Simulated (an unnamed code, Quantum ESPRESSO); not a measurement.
# LiBr (P6_3mc): Raman and infrared activity, part 4 of 4

Wanted: vibrational spectra of LiBr (P6_3mc) from linear and non-linear response.

Quantum ESPRESSO 8.0 development, patched; DFT LDA, scalar-relativistic, plane waves, PseudoDojo norm-conserving pseudopotentials.

So far, highest mode moved by the LO-TO term (cm⁻¹): step 9 (modes along a direction of q (1 0 0)) 400; step 10 (q direction 0×0×1) 390; step 11 (q direction 1×1×1) 397.

## Step 12: A second program

A second program on the same cell, potentials, cutoff and meshes tests the implementation of the phonon response, not its convergence. Its field response is summed in its own way. Its k mesh is centred on Γ.

This step: DFT LDA, scalar-relativistic, plane waves, PseudoDojo norm-conserving pseudopotentials (unnamed code).

Contents of input.yaml:

```yaml
crystal:
  lattice:
    - [4.0424376699, 0.0, 0.0]
    - [-2.021218835, 3.5008537154, 0.0]
    - [0.0, 0.0, 6.480186009]
  atoms:
    - { symbol: Li, position: [0.6666666667, 0.3333333333, 0.8777206589] }
    - { symbol: Li, position: [0.3333333333, 0.6666666667, 0.3777206589] }
    - { symbol: Br, position: [0.6666666667, 0.3333333333, 0.4972773411] }
    - { symbol: Br, position: [0.3333333333, 0.6666666667, 0.9972773411] }
kpoints:
  mp_grid: { grid: [6, 6, 4] }
hamiltonian:
  xc: lda
  pseudopotentials: { kind: nc, accuracy: standard }
scf:
  occupations: { method: fixed }
output:
  eigenvalues: true
basis:
  ecutwfc: 897.976
phonons:
  method: dfpt
  dielectric: true
  rigid_motions: translations
  raman: true
```

Started as:

```
> dft run input.yaml --threads 8 --pin off --max-ram 16384MiB --backend cpu --events-out ev --progress --plain --runs-dir out
```

Log:

```text
Warning: basis.ecutwfc = 897.976 eV is below the records' recommended 1006.821291 eV, and the density's cutoff is lower with it unless basis.ecutrho_ratio is high enough to keep the records' density cutoff: compare with a run at a higher cutoff
Engine: dft, aarch64-unknown-linux-gnu
Pseudopotentials: kind: nc
Pseudopotential: Li, nc, valence charge 3, recommended cutoff 1006.821291 eV (normal), Li.nc.paw (PseudoDojo's, or run here from an input of PseudoDojo's; its table is named by hamiltonian.pseudopotentials.accuracy)
Pseudopotential: Br, nc, valence charge 7, recommended cutoff 598.650497 eV (normal), Br.nc.paw (PseudoDojo's, or run here from an input of PseudoDojo's; its table is named by hamiltonian.pseudopotentials.accuracy)
Functional definition: SPW92
  exchange = slater_x
  correlation = pw_c
Crystal: 4 atoms, lattice volume = 91.707 Å³
Basis set: ecut = 897.976 eV, 5599 PW (Γ), exchange–correlation on 80×80×128 points (8 copies of the dense FFT grid, shifted against one another)
Bands: 14, of which v1, the nominal top of the filled ones, is band 10 counted from 1 (9 counted from 0)
Symmetry: 12 space group operations
k-points: 47 of 144 (irreducible under 2 space group operations, time reversal used)
Non-local potential: Li, projectors of the file, l = 0: 2, l = 1: 2
Non-local potential: Br, projectors of the file, l = 0: 2, l = 1: 2, l = 2: 2
Initial density: superposition of atomic densities (chi_scale 0.1, normalization cell, long waves kept (reshape's long-wave potential 0.00 eV rms))
Initial wavefunctions: pseudopotential atomic-orbital guess
Functional: x = slater, c = lda
SCF iter   1: F=—  HF=-1252.860277 eV  |F-HF|=—  |Δ(HF+E_count)|=         —  Δρ=3.08e-2  dr2=7.20e-1  ethr=3.10e-3  ⟨swp⟩=5.0  Hψ=3363  notcnv=0  defer=93
preconditioner: auto → Resta (q_TF=auto, 2.117 Å⁻¹)  ε∞=2.8  [insulator: Δε(μ)=4.767 eV  Ē_g=11.577 eV  n_scr=22 (ndim 8)  ℏωp=15.5 eV  f_vac=0.000  ε∞_Penn≈2.8]
SCF iter   2: F=—  HF=-1252.582416 eV  |F-HF|=—  |Δ(HF+E_count)|=   2.78e-1  Δρ=1.51e-2  dr2=2.37e-1  ethr=3.10e-3  ⟨swp⟩=1.9  Hψ=1105  notcnv=0  defer=91
SCF iter   3: F=—  HF=-1252.465434 eV  |F-HF|=—  |Δ(HF+E_count)|=   1.17e-1  Δρ=2.69e-3  dr2=3.45e-3  ethr=1.19e-3  ⟨swp⟩=2.7  Hψ=1272  notcnv=0  defer=93
SCF iter   4: F=—  HF=-1252.466027 eV  |F-HF|=—  |Δ(HF+E_count)|=   5.93e-4  Δρ=3.05e-4  dr2=1.21e-4  ethr=1.72e-5  ⟨swp⟩=2.0  Hψ=753  notcnv=0  defer=93
SCF iter   5: F=—  HF=-1252.466065 eV  |F-HF|=—  |Δ(HF+E_count)|=   3.85e-5  Δρ=4.75e-5  dr2=2.27e-6  ethr=6.03e-7  ⟨swp⟩=2.5  Hψ=1151  notcnv=0  defer=93
SCF iter   6: F=—  HF=-1252.466115 eV  |F-HF|=—  |Δ(HF+E_count)|=   4.93e-5  Δρ=8.79e-6  dr2=8.03e-8  ethr=1.13e-8  ⟨swp⟩=2.5  Hψ=990  notcnv=0  defer=78
SCF iter   7: F=—  HF=-1252.466115 eV  |F-HF|=—  |Δ(HF+E_count)|=   1.91e-8  Δρ=3.09e-6  dr2=8.50e-9  ethr=4.01e-10  ⟨swp⟩=2.0  Hψ=1022  notcnv=0  defer=80
SCF iter   8: F=—  HF=-1252.466115 eV  |F-HF|=—  |Δ(HF+E_count)|=   2.59e-9  Δρ=5.43e-7  dr2=2.07e-10  ethr=4.25e-11  ⟨swp⟩=2.0  Hψ=965  notcnv=0  defer=80
SCF iter   9: F=-1252.466115 eV  HF=-1252.466115 eV  |F-HF|=2.27e-13  |Δ(HF+E_count)|=  3.30e-11  Δρ=6.87e-8  dr2=3.23e-12  ethr=1.00e-12  ⟨swp⟩=10.2  Hψ=4854  notcnv=0
SCF 1 converged in 9 iterations: F = -1252.466115 eV  dr2 = 3.23e-12
DFPT response loops at Γ: preconditioner auto → none (the input reference at scf.mixing.eps_inf says where Resta's filter doesn't serve); β = 0.50; Broyden in place of MSR1
── the response to a field inside a basis, on 10×10×6 k-points: an SCF that follows is theirs, and a resumed run solves both again ──
Bands: 11, of which v1, the nominal top of the filled ones, is band 10 counted from 1 (9 counted from 0)
k-points: 90 of 600 (irreducible under 4 space group operations, time reversal used)
Initial density: handed on by an earlier stage of this run
Initial wavefunctions: pseudopotential atomic-orbital guess (no wavefunctions were taken with the density)
Eigensolver: Dense (90 Hₖ)
SCF iter   1: F=—  HF=-1252.465939 eV  |F-HF|=—  |Δ(HF+E_count)|=         —  Δρ=2.18e-4  dr2=3.91e-6  ethr=1.00e-1
preconditioner: auto → Resta (q_TF=auto, 2.117 Å⁻¹)  ε∞=3.2  [insulator: Δε(μ)=5.015 eV  Ē_g=10.416 eV  n_scr=22 (ndim 8)  ℏωp=15.5 eV  f_vac=0.019  ε∞_Penn≈3.2]
SCF iter   2: F=—  HF=-1252.465939 eV  |F-HF|=—  |Δ(HF+E_count)|=   2.21e-7  Δρ=1.04e-4  dr2=8.86e-7  ethr=1.95e-8
SCF iter   3: F=—  HF=-1252.465939 eV  |F-HF|=—  |Δ(HF+E_count)|=   4.65e-8  Δρ=2.37e-6  dr2=2.13e-9  ethr=4.43e-9
SCF iter   4: F=-1252.465939 eV  HF=-1252.465939 eV  |F-HF|=9.32e-12  |Δ(HF+E_count)|=   2.04e-9  Δρ=1.84e-7  dr2=3.68e-11  ethr=1.06e-11
SCF 1 converged in 4 iterations: F = -1252.465939 eV  dr2 = 3.68e-11
DFPT response loops at Γ: mixed as the last ones told, above
DFPT response loops at Γ: mixed as the last ones told, above
SCF converged after 9 iterations
Free energy (F): -1252.466115 eV
Harris-Foulkes:  -1252.466115 eV  (|F-HF|=2.27e-13)
Internal energy: -1252.466115 eV  (E = F + TS)
E sigma→0 (E₀):  -1252.466115 eV
Fermi energy:    0.606295 eV
--- Per-component energies (eV) ---
  E_band       = -223.689828
  E_kinetic    = 520.344069
  E_local      = -741.984373  (includes V_loc(G=0)·N_el)
  E_nonlocal   = -118.684031
  E_hartree    = 216.309580
  E_xc         = -370.119793
  E_vxc        = -315.984629  (∫ρ·V_xc dr)
  E_ewald      = -758.331567
  E_smearing   = -0.000000  (= −TS)
  E_closure    = 0.000000  (closes the sum)
  Σ components = -1252.466115   (vs F -1252.466115, Δ=0.00e0)
--- Band table (eV; the first three rows and the last of 47) ---
  k-point 0: bands = [... 6 lower, 0.1026, 0.5229, 0.5229, 0.6063, 5.4297, 7.4286, 9.0470, 9.0470]
  k-point 1: bands = [... 6 lower, 0.1611, 0.1611, 0.4581, 0.4581, 5.9320, 7.3075, 9.0759, 9.0759]
  k-point 2: bands = [... 6 lower, 0.3064, 0.3064, 0.3064, 0.3064, 6.8097, 6.8097, 9.3106, 9.3106]
  k-point 46: bands = [... 6 lower, -0.8174, -0.4682, -0.2748, 0.0684, 7.1457, 7.7647, 8.6464, 9.4005]
--- Phonons (Γ-DFPT): 4 representative perturbations + reference, on 47 of 144 k-points (Σ response iterations 16) ---
  k mesh reduced under 2 symmetry operations, with k and −k counted as one. Each operation leaves every solved perturbation unchanged. A smaller set is not considered because the run solves the response to a homogeneous field
  ASR residual: 7.026e-5 → 0.000e0 eV/Å²; symmetrization residual: 5.292e-7 eV/Å²
  ASR residual per site (eV/Å²): 3.16e-5 3.16e-5 7.03e-5 7.03e-5
  Γ frequencies (cm⁻¹): 0.00 0.00 0.00 42.00 42.00 116.00 307.50 320.31 320.31 323.38 323.38 359.41
  ε∞ (high-frequency dielectric tensor):
        2.939915     0.000000    -0.000000
        0.000000     2.939915     0.000000
       -0.000000    -0.000000     2.985936
  ε⁰ (static dielectric tensor: ions relaxed, cell fixed):
        4.504580     0.000000    -0.000000
        0.000000     4.504580     0.000000
       -0.000000     0.000000     4.810881
  ε⁰ − ε∞ (ionic part):
        1.564665     0.000000    -0.000000
        0.000000     1.564665     0.000000
       -0.000000     0.000000     1.824945
  softest optical mode at Γ: 42.00 cm⁻¹; the repairs (sum rule, projections) moved no ω² at Γ by more than (1.22 cm⁻¹)²
  Born effective charges Z* (e; rows j = field, columns β = displacement):
    site 0:
         0.98671    0.00000    0.00000
         0.00000    0.98671    0.00000
         0.00000   -0.00000    1.01331
    site 1:
         0.98671    0.00000   -0.00000
         0.00000    0.98671    0.00000
        -0.00000    0.00000    1.01331
    site 2:
        -0.98671   -0.00000   -0.00000
        -0.00000   -0.98671    0.00000
        -0.00000    0.00000   -1.01331
    site 3:
        -0.98671   -0.00000    0.00000
        -0.00000   -0.98671   -0.00000
         0.00000   -0.00000   -1.01331
  Z* charge neutrality: 5.796e-4 e pre-enforcement
  solved inside a basis spanned on kpoints, on 10×10×6 k-points: ε∞ is read to err by 6.3e-3, Z* by 7.6e-3 e (field_mesh: kpoints solves on kpoints); Z* is corrected for what the basis lacks
  Raman tensors (in the event stream and the table raman_tensors.tsv): an entry may err by 1.6e-3 Å², one of the second-order susceptibility by 3.4e-3 pm/V (basis, points and sum rule); their sum over the sites missed zero by 3.256e-5 Å² ahead of its enforcement
  optical modes at Γ without the LO–TO term, one row a degenerate level:
      ω (cm⁻¹)  modes    IR ((D/Å)²/amu)  static Raman (Å⁴/amu)  depolarisation
         42.00      2             0.0000                 0.1646           0.750
        116.00      1             0.0000                 0.0000               —
        307.50      1             7.4198                 5.3939           0.710
        320.31      2             0.0000                 3.0681           0.750
        323.38      2            14.0707                 1.9855           0.750
        359.41      1             0.0000                 0.0000               —
  optical modes at Γ + LO–TO along q̂ = [1.0000, 0.0000, 0.0000]:
      ω (cm⁻¹)  modes    IR ((D/Å)²/amu)  static Raman (Å⁴/amu)  depolarisation
         42.00      2             0.0000                 0.1646           0.750
        116.00      1             0.0000                 0.0000               —
        307.50      1             7.4198                 5.3939           0.710
        320.31      2             0.0000                 3.0681           0.750
        323.38      1             7.0354                 0.9927           0.750
        359.41      1             0.0000                 0.0000               —
        400.29      1             7.0354                 0.7392           0.750
  optical modes at Γ + LO–TO along q̂ = [0.0000, 1.0000, 0.0000]:
      ω (cm⁻¹)  modes    IR ((D/Å)²/amu)  static Raman (Å⁴/amu)  depolarisation
         42.00      2             0.0000                 0.1646           0.750
        116.00      1             0.0000                 0.0000               —
        307.50      1             7.4198                 5.3939           0.710
        320.31      2             0.0000                 3.0681           0.750
        323.38      1             7.0354                 0.9927           0.750
        359.41      1             0.0000                 0.0000               —
        400.29      1             7.0354                 0.7392           0.750
  optical modes at Γ + LO–TO along q̂ = [0.0000, 0.0000, 1.0000]:
      ω (cm⁻¹)  modes    IR ((D/Å)²/amu)  static Raman (Å⁴/amu)  depolarisation
         42.00      2             0.0000                 0.1646           0.750
        116.00      1             0.0000                 0.0000               —
        320.31      2             0.0000                 3.0681           0.750
        323.38      2            14.0707                 1.9855           0.750
        359.41      1             0.0000                 0.0000               —
        390.32      1             7.4198                 3.5360           0.727
```

Elapsed: 87 s, on 8 threads of Arm Neoverse V2, shared host; peak memory 2.6 GiB; 11 min of CPU time.

Read from the output:

```yaml
sum_rule_residual_before_enforcement: 7.03e-5 eV/Å²
miss_of_the_charge_sum_rule: 5.80e-4 e
estimated_error_of_the_dielectric_tensor: 0.006347
estimated_error_of_the_born_charges: 0.007576 e
mean_high_frequency_dielectric_constant: 2.955
largest_born_charge_in_size_third_of_the_trace: 0.9956 e
mean_static_dielectric_constant: 4.607
highest_mode_moved_by_the_lo_to_term: 400.3 cm⁻¹
```

Transverse modes. Infrared lines, with heights relative to the strongest:

| position (cm⁻¹) | label | IR intensity ((D/Å)²/amu), degenerate modes summed, relative |
| --- | --- | --- |
| 42 | E2 | 0.0 |
| 116 | B1 | 0.0 |
| 308 | A1 | 53 |
| 320 | E2 | 0.0 |
| 323 | E1 | 100 |
| 359 | B1 | 0.0 |

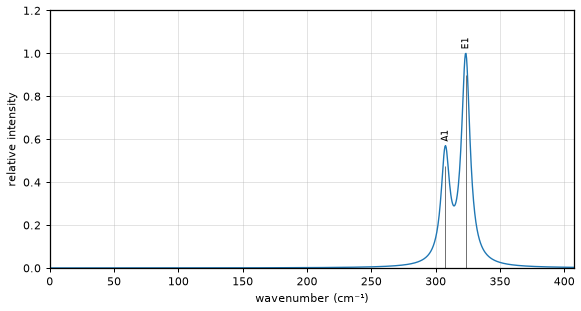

The infrared spectrum, broadened with Lorentzians of width 8 cm⁻¹; bars mark the lines.

Activity x (w_L - w)^4 (n + 1)/w, 532 nm, 300 K. Raman lines, with heights relative to the strongest:

| position (cm⁻¹) | label | Stokes intensity, strongest 100 |
| --- | --- | --- |
| 42 | E2 | 100 |
| 116 | B1 | 0.0 |
| 308 | A1 | 100 |
| 320 | E2 | 54 |
| 323 | E1 | 34 |
| 359 | B1 | 0.0 |

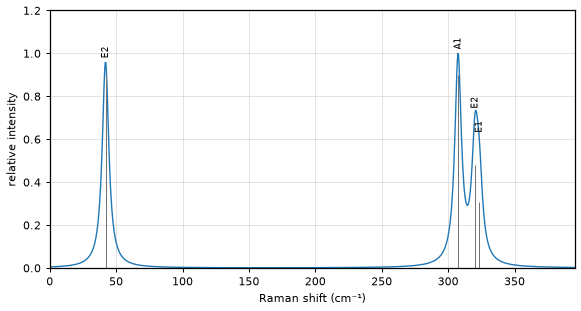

The Raman spectrum, broadened with Lorentzians of width 6 cm⁻¹; bars mark the lines.

## Step 13: Side by side: QE PseudoDojo and the unnamed code, PseudoDojo

Numbers from this step:

- root-mean-square difference: 0.01 cm⁻¹
- largest difference: 0.02 cm⁻¹

Frequencies side by side, by row:

| q (reciprocal lattice) | mode | QE PseudoDojo (cm⁻¹) | unnamed code, PseudoDojo (cm⁻¹) |
| --- | --- | --- | --- |
| 0 0 0 | 1 | 0 | 0 |
| 0 0 0 | 2 | 0 | 0 |
| 0 0 0 | 3 | 0 | 0 |
| 0 0 0 | 4 | 42.01 | 42 |
| 0 0 0 | 5 | 42.01 | 42 |
| 0 0 0 | 6 | 116 | 116 |
| 0 0 0 | 7 | 307.5 | 307.5 |
| 0 0 0 | 8 | 320.3 | 320.3 |
| 0 0 0 | 9 | 320.3 | 320.3 |
| 0 0 0 | 10 | 323.4 | 323.4 |
| 0 0 0 | 11 | 323.4 | 323.4 |
| 0 0 0 | 12 | 359.4 | 359.4 |

The two runs side by side. Further quantities:

| quantity | QE PseudoDojo | unnamed code, PseudoDojo |
| --- | --- | --- |
| mean ε∞ | 2.957 | 2.955 |
| largest Born charge in size (e; the first before, the second after the charge sum rule) | 0.996 | 0.996 |
| summed IR intensity ((D/Å)²/amu) | 21.52 | 21.49 |
| summed Raman activity (Å⁴/amu) | 10.43 | 10.61 |

At the zone centre the largest difference (acoustic modes at Γ apart) is 0.006 % of the highest mode.

## Step 14: Outcome

| Property | Result |
| --- | --- |
| space group after relaxation | P6_3mc |
| volume per atom | 22.9 Å³ |
| gap on the k-mesh | 4.82 eV |
| highest optical zone-centre mode (no LO-TO term) | 359.4 cm⁻¹ |
| lowest optical zone-centre mode | 42.0 cm⁻¹ |
| highest mode moved by the LO-TO term | 400.3 cm⁻¹ |
| mean high-frequency dielectric constant | 2.96 |
| largest Born charge in size (third of the trace) | 0.996 e |
| mean static dielectric constant | 4.61 |
| imaginary optical modes at the zone centre (no q mesh in this session) | none |
| largest difference from the unnamed code, PseudoDojo | 0.02 cm⁻¹ |

**Reading.** The largest Raman activity of LiBr (P6_3mc) lies at 307 cm⁻¹ and the strongest infrared line at 323 cm⁻¹ (transverse modes). At the LDA level the optical modes of LiBr (P6_3mc) at the zone centre (no LO-TO term) run from 42 to 359 cm⁻¹. Along the directions run, the highest mode that the macroscopic field moves lies at 400 cm⁻¹. Lattice motion raises the mean dielectric constant from 2.957 to 4.611. The Born charge of Li is 0.9962 e against a formal charge of +1, close to the ionic value. Of the 9 optical modes, 4 are Raman active alone, 2 are silent and 3 are both infrared and Raman active. QE PseudoDojo and the unnamed code, PseudoDojo agree to 0.02 cm⁻¹ (0.006 % of the highest mode compared) on all solved modes but the acoustic ones at Γ, without the LO-TO term. These are harmonic frequencies at zero temperature: anharmonic shifts and linewidths and thermal expansion are left out. The relaxation ran at 66 Ry, under the 74 Ry recommended for these files; the stress of so short a basis can leave the cell about one per cent too small. The unnamed code warns that the cutoff lies 11 % under the one recommended for these files; agreement at one cutoff is not convergence. The build is a development version in which the Raman tensors of release 7.5 are mended; dynmat.x leaves out the electro-optic term of LO lines. The structure comes from a database and need not be the phase that is stable at ambient conditions.

[Host names and launcher messages were left out of these logs when they were recorded.]

[Logs are printed without paths, hosts, clocks, repeated set-up lines and the standing remarks that a program may print on its own settings, such as how far it seeks lower states.]

[Hosts, paths, dates, database ids (printed as entryN), source tags and the programs' standing remarks are cut or masked in the printed files.]
